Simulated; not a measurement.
# LaOF (R-3m): the host for defect calculations, part 2 of 4

Before any defect goes in: LaOF (R-3m) at rest, and how it screens a charge.

Plane-wave PAW DFT, PBEsol; relaxation of the host's cell and atoms; PAW set soft_1 (the session's first sound run).

So far: Set-up; Host cell relaxation. The relaxed cell has a = 4.014, c = 20.069 Å (conventional setting).

### Step 3. Dielectric tensors of the host

The response to a uniform electric field gives the electronic dielectric tensor.

This step: plane-wave PAW DFPT, PBEsol; dielectric tensors, Born charges and zone-centre modes of the host; PAW set soft_1.

The input, eps/input.yaml:

```yaml
crystal:
  lattice:
    - [2.0067530946, 1.1585994394, 6.6896932345]
    - [-2.0067530946, 1.1585994394, 6.6896932345]
    - [0.0, -2.3171988788, 6.6896932345]
  atoms:
    - { symbol: La, position: [0.7417596861, 0.7417596861, 0.7417596861] }
    - { symbol: La, position: [0.2582403139, 0.2582403139, 0.2582403139] }
    - { symbol: O, position: [0.6231020917, 0.6231020917, 0.6231020917] }
    - { symbol: O, position: [0.3768979083, 0.3768979083, 0.3768979083] }
    - { symbol: F, position: [0.8710150826, 0.8710150826, 0.8710150826] }
    - { symbol: F, position: [0.1289849174, 0.1289849174, 0.1289849174] }
basis:
  ecutwfc: 420
hamiltonian:
  xc: pbesol
  pseudopotentials: { kind: paw, paw: { folder: soft_1 }, xc_functional: pbe }
kpoints:
  mp_grid: { grid: [7, 7, 7] }
scf:
  occupations: { method: fixed }
  max_iter: 100
phonons:
  method: dfpt
  dielectric: true
  rigid_motions: translations
```

On the command line:

```bash
> dft run input.yaml --threads 4 --pin off --max-ram 17899MiB --backend cpu --events-out ev --progress --plain --runs-dir out
```

Numbers of over 12 decimals in the logs are rounded to 6 here.

The log of the run:

```text
[...]
Crystal: 6 atoms, lattice volume = 93.322 Å³
Basis set: ecut = 420 eV, 1817 PW (Γ), exchange–correlation on 96×96×96 points (8 copies of the dense FFT grid, shifted against one another)
Bands: 30, of which v1, the nominal top of the filled ones, is band 24 counted from 1 (23 counted from 0)
Symmetry: 12 space group operations
k-points: 100 of 343 (irreducible under 2 space group operations, time reversal used)
[...]
SCF iter   1: F=—  HF=-15074.484102 eV  |F-HF|=—  |Δ(HF+E_count)|=         —  Δρ=4.04e-1  dr2=2.31e2  ethr=3.10e-3  ⟨swp⟩=4.8  Hψ=11611  notcnv=0  defer=161
[...]
SCF iter  14: F=-15058.122183 eV  HF=-15058.122183 eV  |F-HF|=9.46e-11  |Δ(HF+E_count)|=  6.73e-10  Δρ=1.65e-7  dr2=4.77e-11  ethr=1.00e-12  ⟨swp⟩=25.2  Hψ=32330  notcnv=0
SCF 1 converged in 14 iterations: F = -15058.122183 eV  dr2 = 4.77e-11
[...]
NSCF: frozen V_eff on 10 k-points
DFPT response loops at Γ: preconditioner auto → Resta (q_TF=auto, 2.442 Å⁻¹)  ε∞=3.7 (no band partly filled); β = 1.00, the filter's whole step (`scf.mixing.beta` (0.50) is not read by the response loops at its default; [...]
SCF converged after 14 iterations
Free energy (F): -15058.122183 eV
[...]
Internal energy: -15058.122183 eV  (E = F + TS)
E sigma→0 (E₀):  -15058.122183 eV
Fermi energy:    8.358033 eV
[...]
--- Band table (eV; the first three rows and the last of 100) ---
[...]
[... further k-points left out ...]
--- Phonons (Γ-DFPT): 6 representative perturbations + reference, on 100 of 343 k-points (Σ response iterations 22) ---
  k mesh reduced under 2 symmetry operations, with k and −k counted as one. Each operation leaves every solved perturbation unchanged. A smaller set is not considered because the run solves the response to a homogeneous field
  ASR residual: 6.346e-5 → 0.000e0 eV/Å²; symmetrization residual: 7.162e-6 eV/Å²
  ASR residual per site (eV/Å²): 4.70e-5 4.70e-5 4.63e-5 4.63e-5 6.35e-5 6.35e-5
  Γ frequencies (cm⁻¹): 0.00 0.00 0.00 101.46 101.46 184.11 210.11 210.41 210.41 252.98 252.98 291.30 331.43 331.43 374.07 374.07 393.47 453.43
  ε∞ (high-frequency dielectric tensor):
        3.778576     0.000000     0.000000
       -0.000000     3.778576     0.000000
        0.000000     0.000000     3.470581
  ε⁰ (static dielectric tensor: ions relaxed, cell fixed):
       15.016174    -0.000000     0.000000
       -0.000000    15.016174     0.000000
        0.000000     0.000000    13.461680
  ε⁰ − ε∞ (ionic part):
       11.237598    -0.000000     0.000000
       -0.000000    11.237598     0.000000
        0.000000     0.000000     9.991099
  softest optical mode at Γ: 101.46 cm⁻¹; the repairs (sum rule, projections) moved no ω² at Γ by more than (1.76 cm⁻¹)²
  Born effective charges Z* (e; rows j = field, columns β = displacement):
    site 0:
         4.08061    0.00000   -0.00000
         0.00000    4.08061    0.00000
         0.00000    0.00000    3.75888
    site 1:
         4.08061   -0.00000   -0.00000
        -0.00000    4.08061    0.00000
         0.00000    0.00000    3.75888
    site 2:
        -2.66989   -0.00000   -0.00000
        -0.00000   -2.66989   -0.00000
         0.00000   -0.00000   -1.97863
    site 3:
        -2.66989    0.00000   -0.00000
         0.00000   -2.66989   -0.00000
         0.00000   -0.00000   -1.97863
    site 4:
        -1.41073   -0.00000    0.00000
        -0.00000   -1.41073   -0.00000
         0.00000   -0.00000   -1.78025
    site 5:
        -1.41073    0.00000    0.00000
         0.00000   -1.41073   -0.00000
         0.00000   -0.00000   -1.78025
  Z* charge neutrality: 1.062e-5 e pre-enforcement
  k-mesh period / interband length: 28.1 Å / 1.05 Å = 26.73 at k = (0.0000, 0.0000, 0.0000), direct gap 5.076 eV — 14 or more, which is no proof of convergence
  optical modes at Γ without the LO–TO term, one row a degenerate level:
      ω (cm⁻¹)  modes    IR ((D/Å)²/amu)
        101.46      2             0.0000
        184.11      1             0.0000
        210.11      1            18.1003
        210.41      2            31.1765
        252.98      2             0.0000
        291.30      1             0.0000
        331.43      2            30.6694
        374.07      2             0.0000
        393.47      1             0.0000
        453.43      1             5.5813
  optical modes at Γ + LO–TO along q̂ = [1.0000, 0.0000, 0.0000]:
      ω (cm⁻¹)  modes    IR ((D/Å)²/amu)
        101.46      2             0.0000
        184.11      1             0.0000
        210.11      1            18.1003
[...]
optical modes at Γ + LO–TO along q̂ = [0.0000, 1.0000, 0.0000]:
      ω (cm⁻¹)  modes    IR ((D/Å)²/amu)
[...]
453.43      1             5.5813
        519.06      1            30.0476
  optical modes at Γ + LO–TO along q̂ = [0.0000, 0.0000, 1.0000]:
      ω (cm⁻¹)  modes    IR ((D/Å)²/amu)
        101.46      2             0.0000
        184.11      1             0.0000
        210.41      2            31.1765
        252.98      2             0.0000
        291.30      1             0.0000
        331.43      2            30.6694
        354.63      1             6.4182
        374.07      2             0.0000
        393.47      1             0.0000
        529.08      1            17.2635
```

It took 2.7 min on 4 threads of Arm Neoverse V1, shared host; peak memory 1.7 GiB.

Electronic dielectric tensor:

```
3.78 0.00 0.00
0.00 3.78 0.00
0.00 0.00 3.47
```

Static dielectric tensor:

```
15.02  0.00  0.00
 0.00 15.02  0.00
 0.00  0.00 13.46
```

The principal values of the electronic dielectric tensor are 3.47, 3.78 and 3.78. The principal values of the static dielectric tensor are 13.46, 15.02 and 15.02.

### Step 4. Defect free supercell relaxed in its symmetry

This step: plane-wave PAW DFT, PBEsol; relaxation of the defect-free supercell in its symmetry; PAW set soft_1.

System of this step: LaOF (R-3m). It takes space group R-3m (No. 166, trigonal). The conventional cell has a = 4.014 Å, b = 4.014 Å, c = 20.069 Å, α = 90.00°, β = 90.00°, γ = 120.00°. Nearest to La lie 4 O at 2.38 to 2.40 Å and 4 F at 2.56 to 2.59 Å. Nearest to O lie 4 La at 2.38 to 2.40 Å. Nearest to F lie 4 La at 2.56 to 2.59 Å. Farther neighbours and most contacts between anions are not listed.

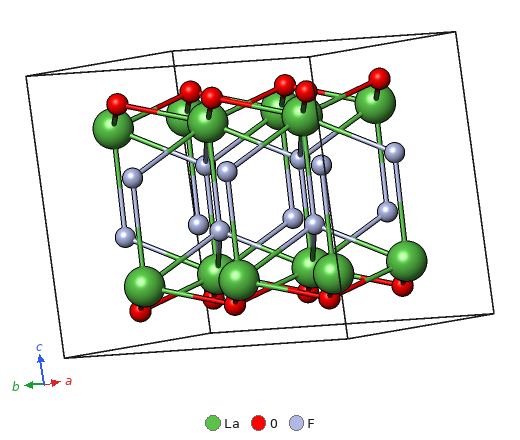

The cell of this step (lanthanum green, oxygen red, fluorine light blue).

The input, pristine.symmetric/input.yaml:

```yaml
crystal:
  lattice:
    - [-4.0135061892, 6.9515966363, 0.0]
    - [-12.0405185677, 0.0, 0.0]
    - [-2.0067530946, 1.1585994394, 6.6896932345]
  atoms:
    - { symbol: La, position: [0.129120157, 0.0860801046, 0.2252790583] }
    - { symbol: La, position: [0.370879843, 0.2472532287, 0.7747209417] }
    - { symbol: O, position: [0.1884489541, 0.1256326361, 0.869306275] }
    - { symbol: O, position: [0.3115510458, 0.2077006972, 0.130693725] }
    - { symbol: F, position: [0.0644924587, 0.0429949725, 0.6130452477] }
    - { symbol: F, position: [0.4355075413, 0.2903383609, 0.3869547523] }
    - { symbol: La, position: [0.129120157, 0.419413438, 0.2252790583] }
    - { symbol: La, position: [0.370879843, 0.580586562, 0.7747209417] }
    - { symbol: O, position: [0.1884489541, 0.4589659694, 0.869306275] }
    - { symbol: O, position: [0.3115510458, 0.5410340306, 0.130693725] }
    - { symbol: F, position: [0.0644924587, 0.3763283058, 0.6130452477] }
    - { symbol: F, position: [0.4355075413, 0.6236716942, 0.3869547523] }
    - { symbol: La, position: [0.129120157, 0.7527467713, 0.2252790583] }
    - { symbol: La, position: [0.370879843, 0.9139198954, 0.7747209417] }
    - { symbol: O, position: [0.1884489541, 0.7922993028, 0.869306275] }
    - { symbol: O, position: [0.3115510458, 0.8743673639, 0.130693725] }
    - { symbol: F, position: [0.0644924587, 0.7096616391, 0.6130452477] }
    - { symbol: F, position: [0.4355075413, 0.9570050275, 0.3869547523] }
    - { symbol: La, position: [0.629120157, 0.0860801046, 0.2252790583] }
    - { symbol: La, position: [0.870879843, 0.2472532287, 0.7747209417] }
    - { symbol: O, position: [0.6884489542, 0.1256326361, 0.869306275] }
    - { symbol: O, position: [0.8115510458, 0.2077006972, 0.130693725] }
    - { symbol: F, position: [0.5644924587, 0.0429949725, 0.6130452477] }
    - { symbol: F, position: [0.9355075413, 0.2903383609, 0.3869547523] }
    - { symbol: La, position: [0.629120157, 0.419413438, 0.2252790583] }
    - { symbol: La, position: [0.870879843, 0.580586562, 0.7747209417] }
    - { symbol: O, position: [0.6884489542, 0.4589659694, 0.869306275] }
    - { symbol: O, position: [0.8115510458, 0.5410340306, 0.130693725] }
    - { symbol: F, position: [0.5644924587, 0.3763283058, 0.6130452477] }
    - { symbol: F, position: [0.9355075413, 0.6236716942, 0.3869547523] }
    - { symbol: La, position: [0.629120157, 0.7527467713, 0.2252790583] }
    - { symbol: La, position: [0.870879843, 0.9139198954, 0.7747209417] }
    - { symbol: O, position: [0.6884489542, 0.7922993028, 0.869306275] }
    - { symbol: O, position: [0.8115510458, 0.8743673639, 0.130693725] }
    - { symbol: F, position: [0.5644924587, 0.7096616391, 0.6130452477] }
    - { symbol: F, position: [0.9355075413, 0.9570050275, 0.3869547523] }
basis:
  ecutwfc: 420
  xc_grid: 2
hamiltonian:
  xc: pbesol
  pseudopotentials: { kind: paw, paw: { folder: soft_1 }, xc_functional: pbe }
kpoints:
  mp_grid: { grid: [1, 1, 1] }
scf:
  occupations: { method: fermi_dirac, width: 0.01 }
  max_iter: 100
  lower_state_search: "off"
output:
  forces: true
relax:
  f_tol: 0.015
  max_steps: 60
  escape_saddle: false
checkpoint:
  write: "../pristine.symmetric.run"
  compress: false
  write_wavefunctions: false
  write_every: 100000
```

The log of the run:

```text
[...]
Crystal: 36 atoms, lattice volume = 559.933 Å³
Basis set: ecut = 420 eV, 10939 PW (Γ), exchange–correlation on 108×162×96 points (8 copies of the dense FFT grid, shifted against one another)
Bands: 180, of which v1, the nominal top of the filled ones, is band 144 counted from 1 (143 counted from 0)
Symmetry: 12 space group operations
[...]
k-points: 1
[...]
SCF iter   1: F=—  HF=-90446.367745 eV  |F-HF|=—  |Δ(HF+E_count)|=         —  Δρ=4.15e-1  dr2=1.47e3  ethr=3.10e-3  ⟨swp⟩=9.0  Hψ=919  notcnv=0
[...]
SCF iter  11: F=-90347.918411 eV  HF=-90347.918408 eV  |F-HF|=3.10e-6  |Δ(HF+E_count)|=   2.98e-5  Δρ=1.19e-5  dr2=9.62e-7  ethr=1.95e-9  ⟨swp⟩=5.0  Hψ=679  notcnv=0
SCF 1 converged in 11 iterations: F = -90347.918411 eV  dr2 = 9.62e-7
[...]
relax step   1: F+E_penalty+E_count = -90347.91841115 eV  Δ(F+E_penalty+E_count) = +0.000e0 eV  max|allowed force component| = 1.240e-1 eV/Å  Δτ_max = 0.0000 Å  (11 SCF iters, dr2 threshold 5.63e-6 eV, accepted)
[...]
relax step   2: F+E_penalty+E_count = -90347.93509343 eV  Δ(F+E_penalty+E_count) = -1.668e-2 eV  max|allowed force component| = 8.609e-2 eV/Å  Δτ_max = 0.0150 Å  (6 SCF iters, dr2 threshold 9.60e-7 eV, accepted)
relax step   3: F+E_penalty+E_count = -90347.94123812 eV  Δ(F+E_penalty+E_count) = -6.145e-3 eV  max|allowed force component| = 3.995e-2 eV/Å  Δτ_max = 0.0074 Å  (6 SCF iters, dr2 threshold 4.63e-7 eV, accepted)
relax step   4: F+E_penalty+E_count = -90347.94272799 eV  Δ(F+E_penalty+E_count) = -1.490e-3 eV  max|allowed force component| = 1.153e-2 eV/Å  Δτ_max = 0.0036 Å  (5 SCF iters, dr2 threshold 3.44e-7 eV, accepted)
[...]
SCF iter   2: F=-90347.942728 eV  HF=-90347.942728 eV  |F-HF|=2.76e-8  |Δ(HF+E_count)|=   5.61e-5  Δρ=2.22e-6  dr2=3.03e-8  ethr=3.47e-11  ⟨swp⟩=3.0  Hψ=732  notcnv=0
SCF 5 converged in 2 iterations: F = -90347.942728 eV  dr2 = 3.03e-8
relax step   5: F+E_penalty+E_count = -90347.94272801 eV  Δ(F+E_penalty+E_count) = -2.058e-8 eV  max|allowed force component| = 1.152e-2 eV/Å  Δτ_max = 0.0000 Å  (2 SCF iters, accepted)
SCF converged after 2 iterations
Free energy (F): -90347.942728 eV
[...]
Internal energy: -90347.942728 eV  (E = F + TS)
E sigma→0 (E₀):  -90347.942728 eV
Fermi energy:    10.565933 eV
[...]
--- Forces (eV/Å), atoms counted from 1 ---
  atom   1  La     0.01152348     0.00724652    -0.00397429
  atom   2  La    -0.01152348    -0.00724652     0.00397429
  atom   3  O     -0.00037540     0.00441553    -0.00446088
  atom   4  O      0.00037540    -0.00441553     0.00446088
  atom   5  F      0.00595179     0.00569591     0.00119239
  atom   6  F     -0.00595179    -0.00569591    -0.00119239
  atom   7  La     0.01152348     0.00724652    -0.00397429
  atom   8  La    -0.01152348    -0.00724652     0.00397429
  atom   9  O     -0.00037540     0.00441553    -0.00446088
  atom  10  O      0.00037540    -0.00441553     0.00446088
  atom  11  F      0.00595179     0.00569591     0.00119239
  atom  12  F     -0.00595179    -0.00569591    -0.00119239
  atom  13  La     0.01152348     0.00724652    -0.00397429
  atom  14  La    -0.01152348    -0.00724652     0.00397429
  atom  15  O     -0.00037540     0.00441553    -0.00446088
  atom  16  O      0.00037540    -0.00441553     0.00446088
  atom  17  F      0.00595179     0.00569591     0.00119239
  atom  18  F     -0.00595179    -0.00569591    -0.00119239
  atom  19  La     0.01152348     0.00724652    -0.00397429
  atom  20  La    -0.01152348    -0.00724652     0.00397429
  atom  21  O     -0.00037540     0.00441553    -0.00446088
  atom  22  O      0.00037540    -0.00441553     0.00446088
  atom  23  F      0.00595179     0.00569591     0.00119239
  atom  24  F     -0.00595179    -0.00569591    -0.00119239
  atom  25  La     0.01152348     0.00724652    -0.00397429
  atom  26  La    -0.01152348    -0.00724652     0.00397429
  atom  27  O     -0.00037540     0.00441553    -0.00446088
  atom  28  O      0.00037540    -0.00441553     0.00446088
  atom  29  F      0.00595179     0.00569591     0.00119239
  atom  30  F     -0.00595179    -0.00569591    -0.00119239
  atom  31  La     0.01152348     0.00724652    -0.00397429
  atom  32  La    -0.01152348    -0.00724652     0.00397429
  atom  33  O     -0.00037540     0.00441553    -0.00446088
  atom  34  O      0.00037540    -0.00441553     0.00446088
  atom  35  F      0.00595179     0.00569591     0.00119239
  atom  36  F     -0.00595179    -0.00569591    -0.00119239
  max |Σ_I F_I| component: 6.94e-18 eV/Å
--- Relaxed structure (5 steps of the walk, 5 accepted, 0 SCFs on fresh bases) ---
  F+E_penalty+E_count = -90347.94272801 eV   max|allowed force component| = 1.152e-2 eV/Å
  atoms:
    - { symbol: La, position: [0.129705, 0.084746, 0.225116] }
    - { symbol: La, position: [0.370295, 0.248587, 0.774884] }
    - { symbol: O, position: [0.189619, 0.124456, 0.869688] }
    - { symbol: O, position: [0.310381, 0.208877, 0.130312] }
    - { symbol: F, position: [0.063757, 0.043210, 0.612469] }
    - { symbol: F, position: [0.436243, 0.290124, 0.387531] }
    - { symbol: La, position: [0.129705, 0.418079, 0.225116] }
    - { symbol: La, position: [0.370295, 0.581921, 0.774884] }
    - { symbol: O, position: [0.189619, 0.457790, 0.869688] }
    - { symbol: O, position: [0.310381, 0.542210, 0.130312] }
    - { symbol: F, position: [0.063757, 0.376543, 0.612469] }
    - { symbol: F, position: [0.436243, 0.623457, 0.387531] }
    - { symbol: La, position: [0.129705, 0.751413, 0.225116] }
    - { symbol: La, position: [0.370295, 0.915254, 0.774884] }
    - { symbol: O, position: [0.189619, 0.791123, 0.869688] }
    - { symbol: O, position: [0.310381, 0.875544, 0.130312] }
    - { symbol: F, position: [0.063757, 0.709876, 0.612469] }
    - { symbol: F, position: [0.436243, 0.956790, 0.387531] }
    - { symbol: La, position: [0.629705, 0.084746, 0.225116] }
    - { symbol: La, position: [0.870295, 0.248587, 0.774884] }
    - { symbol: O, position: [0.689619, 0.124456, 0.869688] }
    - { symbol: O, position: [0.810381, 0.208877, 0.130312] }
    - { symbol: F, position: [0.563757, 0.043210, 0.612469] }
    - { symbol: F, position: [0.936243, 0.290124, 0.387531] }
    - { symbol: La, position: [0.629705, 0.418079, 0.225116] }
    - { symbol: La, position: [0.870295, 0.581921, 0.774884] }
    - { symbol: O, position: [0.689619, 0.457790, 0.869688] }
    - { symbol: O, position: [0.810381, 0.542210, 0.130312] }
    - { symbol: F, position: [0.563757, 0.376543, 0.612469] }
    - { symbol: F, position: [0.936243, 0.623457, 0.387531] }
    - { symbol: La, position: [0.629705, 0.751413, 0.225116] }
    - { symbol: La, position: [0.870295, 0.915254, 0.774884] }
    - { symbol: O, position: [0.689619, 0.791123, 0.869688] }
    - { symbol: O, position: [0.810381, 0.875544, 0.130312] }
    - { symbol: F, position: [0.563757, 0.709876, 0.612469] }
    - { symbol: F, position: [0.936243, 0.956790, 0.387531] }
```

It took 10 s on 4 threads; peak memory 0.71 GiB; 37 s of CPU time.

The steps of the relaxation:

| step | energy less that of the first step (eV) | largest force component (eV/Å) |
| --- | --- | --- |
| 1 | 0.0000 | 0.1240 |
| 2 | -0.0167 | 0.0861 |
| 3 | -0.0228 | 0.0399 |
| 4 | -0.0243 | 0.0115 |
| 5 | -0.0243 | 0.0115 |

The run keeps the 12 symmetry operations that it works with, so distortions that break them were not tested.

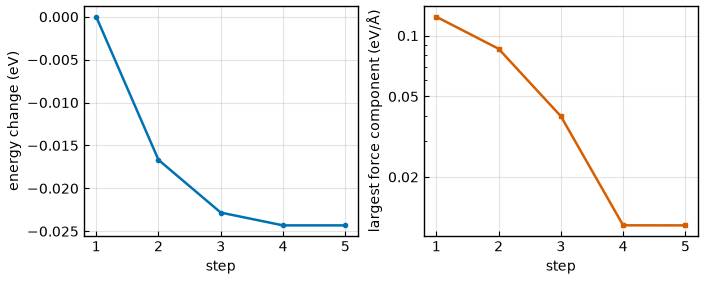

Energy and largest force along the relaxation.

The atoms that moved most (Å):

| atom | dx | dy | dz | length |
| --- | --- | --- | --- | --- |
| La13 | 0.014 | 0.004 | -0.001 | 0.015 |
| La31 | 0.014 | 0.004 | -0.001 | 0.015 |
| La14 | -0.014 | -0.004 | 0.001 | 0.015 |
| La8 | -0.014 | -0.004 | 0.001 | 0.015 |
| La25 | 0.014 | 0.004 | -0.001 | 0.015 |
| La20 | -0.014 | -0.004 | 0.001 | 0.015 |
| La19 | 0.014 | 0.004 | -0.001 | 0.015 |
| La1 | 0.014 | 0.004 | -0.001 | 0.015 |

Final coordinates:

```xyz
36
Lattice="-4.0135 6.9516 0.0000 -12.0405 0.0000 0.0000 -2.0068 1.1586 6.6897" Properties=species:S:1:pos:R:3 pbc="T T T"
La   -1.9927    1.1625    1.5060
La   -6.0343    3.4719    5.1837
O    -4.0048    2.3258    5.8179
O    -4.0222    2.3086    0.8717
F    -2.0052    1.1528    4.0972
F    -6.0218    3.4816    2.5925
La   -6.0062    1.1625    1.5060
La  -10.0478    3.4719    5.1837
O    -8.0183    2.3258    5.8179
O    -8.0357    2.3086    0.8717
F    -6.0187    1.1528    4.0972
F   -10.0353    3.4816    2.5925
La  -10.0197    1.1625    1.5060
La  -14.0613    3.4719    5.1837
O   -12.0318    2.3258    5.8179
O   -12.0492    2.3086    0.8717
F   -10.0322    1.1528    4.0972
F   -14.0488    3.4816    2.5925
La   -3.9995    4.6383    1.5060
La   -8.0411    6.9477    5.1837
O    -6.0116    5.8016    5.8179
O    -6.0290    5.7844    0.8717
F    -4.0120    4.6286    4.0972
F    -8.0285    6.9574    2.5925
La   -8.0130    4.6383    1.5060
La  -12.0546    6.9477    5.1837
O   -10.0251    5.8016    5.8179
O   -10.0425    5.7844    0.8717
F    -8.0255    4.6286    4.0972
F   -12.0420    6.9574    2.5925
La  -12.0265    4.6383    1.5060
La  -16.0681    6.9477    5.1837
O   -14.0386    5.8016    5.8179
O   -14.0560    5.7844    0.8717
F   -12.0390    4.6286    4.0972
F   -16.0555    6.9574    2.5925
```

The relaxation ends 0.7 meV an atom lower, with a largest force component of 0.012 eV/Å.

(Continued in part 3 of 4.)

[Logs are printed without paths, hosts, clocks, repeated set-up lines and the standing remarks that a program may print on its own settings, such as how far it seeks lower states.]

[Hosts, paths, dates, database ids (printed as entryN), source tags and the programs' standing remarks are cut or masked in the printed files.]

[Runs of the host that timed out are not shown.]

[For some hosts the program warned that the k-mesh of the response run may be too coarse for force constants and the static dielectric constant; such warnings are not always shown.]
